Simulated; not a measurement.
# Structure of InS

InS in the orthorhombic space group Pnnm, with a = 4.381 Å, b = 10.678 Å and c = 3.950 Å. Cell and atoms were relaxed with PBEsol.

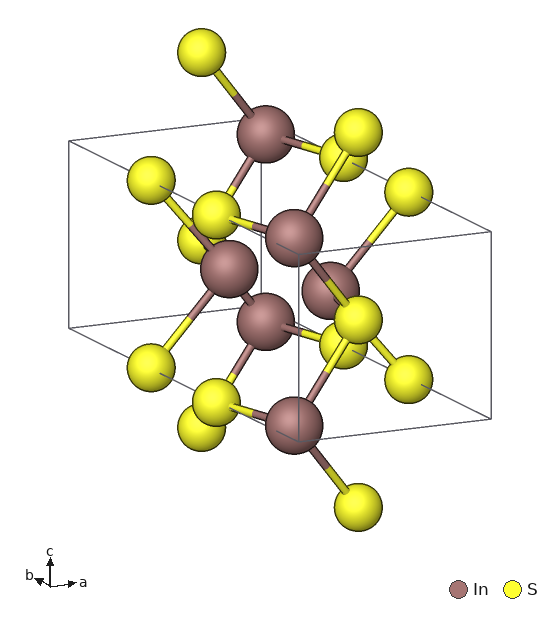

The frame is the conventional cell. Atoms beyond the cell are drawn where they complete the neighbours of those inside.

## Questions

1. How many S atoms surround each In, and how far away?
2. And seen from S: to which atoms is it bound?
3. Which formula do these two numbers give?

## Answers

1. Three S, 2.52–2.57 Å away.
2. To three In.
3. Each In has 3 bonds to S and each S has 3 to In, so there is 3/3 = 1 S for each In: InS.

The run (cell relaxation, PBEsol, InS, 8 atoms, k-mesh 8×4×8, cutoff 420 eV) took 32 s on 8 threads of Arm Neoverse V2, shared host.
